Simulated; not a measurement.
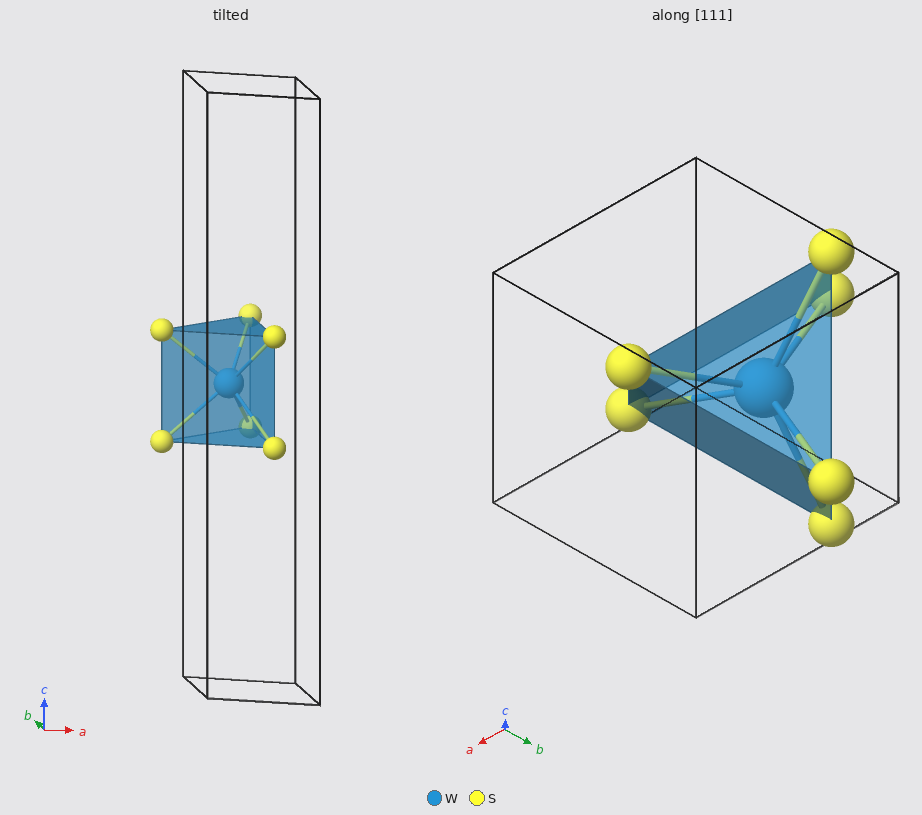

Structure drawing (polyhedral), viewed slightly off an axis and along [111]. Atoms at the boundary of the simulation cell (the box) are drawn once for each face, edge or corner they touch. Some neighbours outside the box are added.

In words:

The stoichiometry is WS2. The cell comprises 1 formula unit: 1 W, 2 S. The polyhedra are WS6 trigonal prisms; they share edges. Each W has six S in a trigonal prismatic arrangement. Each S atom is coordinated by three W in a trigonal pyramidal arrangement. Not all metal-metal contacts are counted. The bonds build WS2 layers parallel to (001).

The structure was taken from a structure listed in the Materials Project. The cell was then strained or its atoms displaced on purpose. A calculation with the program used it as input.

Time and hardware: the run behind this (3 atoms in its input, 2 SCF iterations) took 49 s (wall time) on one thread of AMD EPYC (Zen 3), with a peak memory of 0.66 GiB. The host was shared, so the time is rough. The program was a development build.
